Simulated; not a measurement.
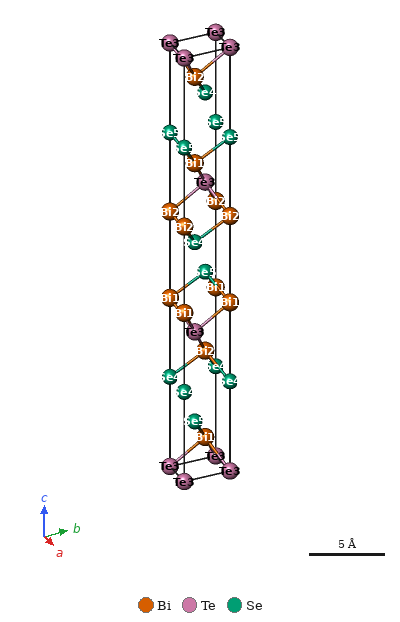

The input geometry (ball-and-stick view of the cell 3 times as large as that of the calculation, set on its symmetry axes, seen slightly off an axis; atoms are numbered from 1 in the order of the input).

Bi$_{2}$TeSe$_{2}$: single-point calculation

The run: single-point calculation of Bi$_{2}$TeSe$_{2}$ (5 atoms in the cell). Method and program: DFT PBEsol, scalar-relativistic, plane waves, PAW, no spin polarisation.

The structure derives from an entry of the Crystallography Open Database. Figures and captions count atoms from 1; the log counts them from 0 in places.

### Output
```
basis.fft_grid_basis auto: the FFT boxes are laid along the combinations [[1, 0, -1], [0, 1, -1], [0, 0, 1]] of the cell's own vectors, 4.183, 4.183 and 10.008 Å long. The dense box has 30×30×72 points. Along the cell's own vectors, as sized, it would have 72×72×72, 5.76 times as many. Of the 12 symmetry operations that the crystal satisfies within crystal.symmetry.tolerance (time reversal apart; of a slab, those that keep its plane) the dense box along the cell's own vectors carries 12, and the one as laid loses 8 of those. basis.fft_grid_basis: typed keeps the cell's own vectors: state it where this run's energies or levels are differenced outside the engine with another run's, or held beside a run that keeps those vectors.
Engine: dft, x86_64-unknown-linux-gnu
Pseudopotentials: kind: paw
Pseudopotential: Bi, paw, valence charge 15, recommended cutoff 420 eV (normal), Bi.paw
Pseudopotential: Te, paw, valence charge 16, recommended cutoff 420 eV (normal), Te.paw
Pseudopotential: Se, paw, valence charge 16, recommended cutoff 420 eV (normal), Se.paw
Functional definition: PBEsol
  exchange = pbesol_x
  correlation = pbesol_c
Crystal: 5 atoms, lattice volume = 147.174 Å³
Basis set: ecut = 420 eV, 2835 PW (Γ), FFT grids on a1−a3, a2−a3, a3, exchange–correlation on 60×60×144 points (8 copies of the dense FFT grid, shifted against one another)
Bands: 47, of which v1, the nominal top of the filled ones, is band 39 counted from 1 (38 counted from 0)
Symmetry: 12 space group operations
Space group: R-3m (ITA 166), of the structure as read, at distance tolerance 5.3e-5 Å
k-points: 65 of 512
Non-local potential: Bi, projectors of the file, l = 0: 2, l = 1: 2, l = 2: 2, l = 3: 2
Non-local potential: Te, projectors of the file, l = 0: 2, l = 1: 2, l = 2: 2, l = 3: 2
Non-local potential: Se, projectors of the file, l = 0: 2, l = 1: 2, l = 2: 3, l = 3: 1
PAW form: soft (Blöchl's): semilocal exchange-correlation on the pseudo side does not see the compensation charge
PAW frozen core: Bi, regenerated for the run's functional, and the local potential with it (the file was generated under x = pbe(κ = 0.804, μ = 0.2195149727645171), c = pbe(β = 0.06672455060314922))
PAW frozen core: Te, regenerated for the run's functional, and the local potential with it (the file was generated under x = pbe(κ = 0.804, μ = 0.2195149727645171), c = pbe(β = 0.06672455060314922))
PAW frozen core: Se, regenerated for the run's functional, and the local potential with it (the file was generated under x = pbe(κ = 0.804, μ = 0.2195149727645171), c = pbe(β = 0.06672455060314922))
PAW one-centre angular grid: Bi, 590 points (default); XC on 64 Gauss nodes
PAW one-centre angular grid: Te, 590 points (default); XC on 64 Gauss nodes
PAW one-centre angular grid: Se, 590 points (default); XC on 64 Gauss nodes
Initial density: superposition of atomic densities (neutral atoms: chi_scale 0, normalization atom), corrected by the library's trained network
Initial wavefunctions: pseudopotential atomic-orbital guess
Functional: x = pbesol(κ = 0.804, μ = 0.12345679012345678), c = pbesol(β = 0.046)
SCF iter   1: F=—  HF=-42235.081864 eV  |F-HF|=—  |Δ(HF+E_count)|=         —  Δρ=2.74e-3  dr2=3.34e-2  ethr=1.77e-3  ⟨swp⟩=8.5  Hψ=13001  notcnv=0  defer=8
preconditioner: auto → Resta (q_TF=auto, 2.454 Å⁻¹)  ε∞=4.2  [insulator: Δε(μ)=0.384 eV  Ē_g=9.099 eV  σ=0.050 eV  W_gap=1.00  n_scr=42 (ndim 8)  ℏωp=16.2 eV  f_vac=0.036  D(μ)=0.00/eV (n_scr^D=0)  ε∞_Penn≈4.2]
SCF iter   2: F=—  HF=-42235.073833 eV  |F-HF|=—  |Δ(HF+E_count)|=   8.03e-3  Δρ=1.28e-3  dr2=5.81e-3  ethr=4.28e-5  ⟨swp⟩=2.5  Hψ=5026  notcnv=0  defer=105
SCF iter   3: F=—  HF=-42235.073154 eV  |F-HF|=—  |Δ(HF+E_count)|=   6.79e-4  Δρ=6.97e-4  dr2=1.13e-3  ethr=7.44e-6  ⟨swp⟩=1.9  Hψ=3515  notcnv=0  defer=40
automatic band count: iteration 3 solves 46 bands in place of 47: the levels show a gap, and the empty bands left out lie too high to hold charge; the band table lists the bands solved (type scf.n_extra_bands for more)
SCF iter   4: F=—  HF=-42235.073140 eV  |F-HF|=—  |Δ(HF+E_count)|=   1.43e-5  Δρ=3.27e-4  dr2=2.43e-4  ethr=1.45e-6  ⟨swp⟩=1.5  Hψ=3257  notcnv=0  defer=40
SCF iter   5: F=—  HF=-42235.073153 eV  |F-HF|=—  |Δ(HF+E_count)|=   1.33e-5  Δρ=9.68e-5  dr2=1.95e-5  ethr=3.11e-7  ⟨swp⟩=2.0  Hψ=3683  notcnv=0  defer=40
SCF iter   6: F=—  HF=-42235.073172 eV  |F-HF|=—  |Δ(HF+E_count)|=   1.90e-5  Δρ=2.17e-5  dr2=1.26e-6  ethr=2.51e-8  ⟨swp⟩=2.0  Hψ=3969  notcnv=0  defer=40
SCF iter   7: F=—  HF=-42235.073173 eV  |F-HF|=—  |Δ(HF+E_count)|=   5.05e-7  Δρ=7.29e-6  dr2=1.05e-7  ethr=1.62e-9  ⟨swp⟩=2.0  Hψ=5482  notcnv=0  defer=40
SCF iter   8: F=-42235.073173 eV  HF=-42235.073173 eV  |F-HF|=4.60e-9  |Δ(HF+E_count)|=   1.61e-7  Δρ=2.35e-6  dr2=1.74e-8  ethr=1.28e-10  ⟨swp⟩=7.8  Hψ=12251  notcnv=0
SCF 1 converged in 8 iterations: F = -42235.073173 eV  dr2 = 1.74e-8
  greatest PAW one-centre occupation: 1.000 electrons in one spin orbital (limit 2), on the Se atom at site 4 (counted from 0), in its partial waves of l = 2
```

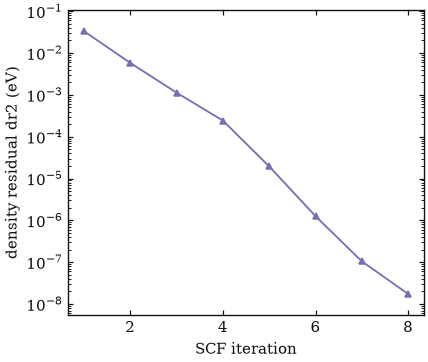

Convergence of the self-consistent field: density residual dr2 against the SCF iteration. The residual falls at every step.

```
SCF converged after 8 iterations
Free energy (F): -42235.073173 eV
Harris-Foulkes:  -42235.073173 eV  (|F-HF|=4.60e-9)
Internal energy: -42235.073173 eV  (E = F + TS)
E sigma→0 (E₀):  -42235.073173 eV
Fermi energy:    9.464744 eV
--- Per-component energies (eV) ---
  E_band       = -1211.196154
  E_kinetic    = 1022.283633
  E_local      = -9159.994761  (includes V_loc(G=0)·N_el)
  E_nonlocal   = -364.902800
  E_hartree    = 4201.014574
  E_xc         = -632.386873
  E_vxc        = -590.668452  (∫ρ·V_xc dr)
  E_paw        = -29339.329866  (= ΣΔE_a)
  E_vpaw       = -519.938949  (= ΣTr[D̂ρ^β])
  E_aug_tail   = -0.002307  (compensation charges beyond the density's cutoff)
  E_ewald      = -7964.325995
  E_core_change = 2.571221  (= ΣΔE_core)
  E_smearing   = -0.000000  (= −TS)
  E_closure    = -0.000000  (closes the sum)
  Σ components = -42235.073173   (vs F -42235.073173, Δ=0.00e0)
--- Forces (eV/Å), atoms counted from 1 ---
  atom   1  Bi     0.00000000     0.00000000     1.79943713
  atom   2  Bi     0.00000000    -0.00000000    -1.79943713
  atom   3  Te    -0.00000000     0.00000000    -0.00000000
  atom   4  Se     0.00000000     0.00000000     0.56856114
  atom   5  Se     0.00000000    -0.00000000    -0.56856114
  max |Σ_I F_I| component: 1.11e-16 eV/Å
--- Stress (GPa, compression-positive) ---
        1.781898       0.000000      -0.000000
        0.000000       1.781898       0.000000
       -0.000000       0.000000       2.048516
  P = ⅓ Tr σ = 1.8708 GPa (18.708 kbar)
--- Band table (eV; the first three rows and the last of 65) ---
  k-point 0: bands = ["-37.9935", "-37.9933", "-37.9910", "-37.9910", "-37.9904", "-37.9904", "-37.9799", "-37.9799", "-37.9799", "-37.9799", "-27.5105", "-27.5105", "-27.5080", "-27.4855", "-27.4855", "-13.7525", "-13.7525", "-13.7471", "-13.7471", "-13.7384", "-13.7358", "-13.7313", "-13.7313", "-13.7275", "-13.7275", "-4.9588", "-4.0777", "-3.1244", "-0.6398", "1.1745", "7.1918", "7.2464", "7.3645", "7.3645", "7.7195", "7.7195", "8.3162", "8.3162", "9.2521", "9.6774", "10.2496", "10.2496", "11.4846", "11.9290", "11.9290", "14.6214"]
  k-point 1: bands = ["-37.9935", "-37.9933", "-37.9910", "-37.9910", "-37.9904", "-37.9904", "-37.9799", "-37.9799", "-37.9799", "-37.9799", "-27.5106", "-27.5105", "-27.5078", "-27.4855", "-27.4851", "-13.7551", "-13.7499", "-13.7492", "-13.7445", "-13.7367", "-13.7347", "-13.7317", "-13.7310", "-13.7286", "-13.7267", "-4.8073", "-3.9619", "-3.0261", "-0.6911", "0.9674", "6.2065", "6.4829", "6.8950", "7.0361", "7.7924", "8.1026", "8.1290", "8.2752", "8.6178", "10.5432", "10.7253", "10.9722", "11.4152", "11.9507", "12.2643", "14.0754"]
  k-point 2: bands = ["-37.9934", "-37.9933", "-37.9911", "-37.9910", "-37.9904", "-37.9903", "-37.9800", "-37.9799", "-37.9799", "-37.9798", "-27.5109", "-27.5105", "-27.5074", "-27.4854", "-27.4843", "-13.7625", "-13.7555", "-13.7459", "-13.7398", "-13.7383", "-13.7329", "-13.7300", "-13.7273", "-13.7257", "-13.7238", "-4.3641", "-3.6456", "-2.7659", "-0.9146", "0.3739", "4.9572", "5.8921", "6.0301", "6.2992", "7.1945", "7.3313", "8.2442", "8.3083", "8.8215", "10.5967", "10.9790", "10.9820", "12.2798", "12.4969", "13.1175", "13.6927"]
  k-point 64: bands = ["-37.9935", "-37.9933", "-37.9910", "-37.9910", "-37.9904", "-37.9904", "-37.9799", "-37.9799", "-37.9799", "-37.9799", "-27.5105", "-27.5105", "-27.5080", "-27.4855", "-27.4855", "-13.7525", "-13.7525", "-13.7471", "-13.7471", "-13.7383", "-13.7359", "-13.7313", "-13.7313", "-13.7274", "-13.7274", "-4.8566", "-4.3651", "-2.7435", "-1.0360", "1.4447", "6.5959", "7.3339", "7.3339", "7.9330", "7.9330", "7.9406", "8.0603", "8.0603", "8.8031", "10.1829", "10.5213", "10.5213", "11.1939", "11.6474", "11.6474", "14.4920"]
```

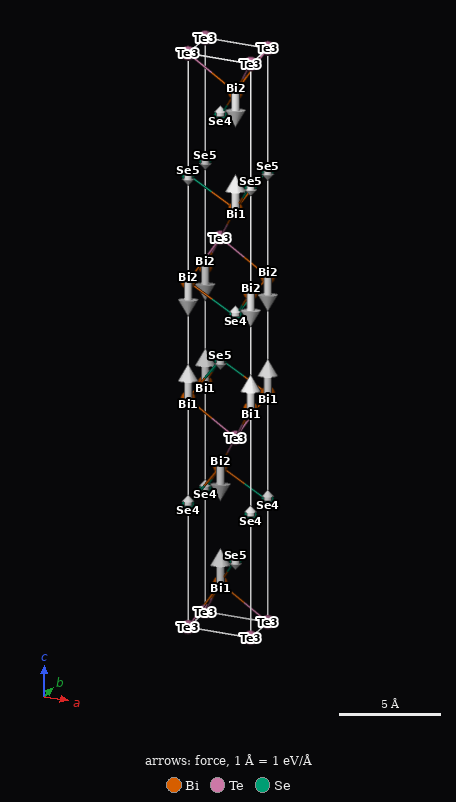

Forces on the atoms as white arrows (ball-and-stick view of the cell 3 times as large as that of the calculation, set on its symmetry axes, seen slightly off an axis; atoms are numbered from 1 in the order of the input). The largest act on Bi1, Bi2 (1.80 eV/Å); Se4, Se5 (0.57 eV/Å). The geometry is not a stationary point of this energy.

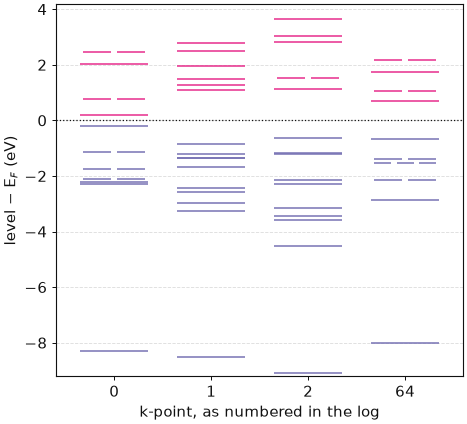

Kohn–Sham levels near the Fermi level (dotted) at the few k-points that the log prints; levels within 0.02 eV of each other stand side by side. Among these points the highest filled and lowest empty levels are 0.43 eV apart, which is the gap on the mesh.

This output came from the following input.

### Input file
```yaml
crystal:
  lattice:
    - [2.0915010839, 1.2075287138, 9.7123292659]
    - [-2.0915010839, 1.2075287138, 9.7123292659]
    - [0.0, -2.4150574275, 9.7123292659]
  atoms:
    - { symbol: Bi, position: [0.39806, 0.39806, 0.39806] }
    - { symbol: Bi, position: [0.60194, 0.60194, 0.60194] }
    - { symbol: Te, position: [0.0, 0.0, 0.0] }
    - { symbol: Se, position: [0.2116, 0.2116, 0.2116] }
    - { symbol: Se, position: [0.7884, 0.7884, 0.7884] }
basis:
  ecutwfc: 420
  ecutrho_ratio: 4
kpoints:
  mp_grid: { grid: [8, 8, 8] }
hamiltonian:
  xc: pbesol
scf:
  occupations: { method: gaussian, width: 0.05 }
output:
  forces: true
  stress: true
  eigenvalues: true
```

Command:
```bash
dft run input.yaml --threads 8 --pin off --max-ram 15360MiB --backend cpu --events-out ev --progress --plain --runs-dir out
```

### Results in brief

```tsv
quantity	value
outcome	converged
space group (tolerance 0.01 Å)	R-3m (166)
electrons treated	78
free energy	−42235.0732 eV
Fermi energy	9.465 eV
gap on the k-point mesh	0.43 eV
pressure	1.87 GPa
largest force (length of the vector)	1.799 eV/Å
hardware	8 threads of AMD EPYC (Zen 3), 64 GiB of memory available, shared host
wall time	5.6 s (CPU time 38 s)
peak memory	0.89 GiB
```

### Remarks

Spin–orbit coupling is left out, which matters for Bi.
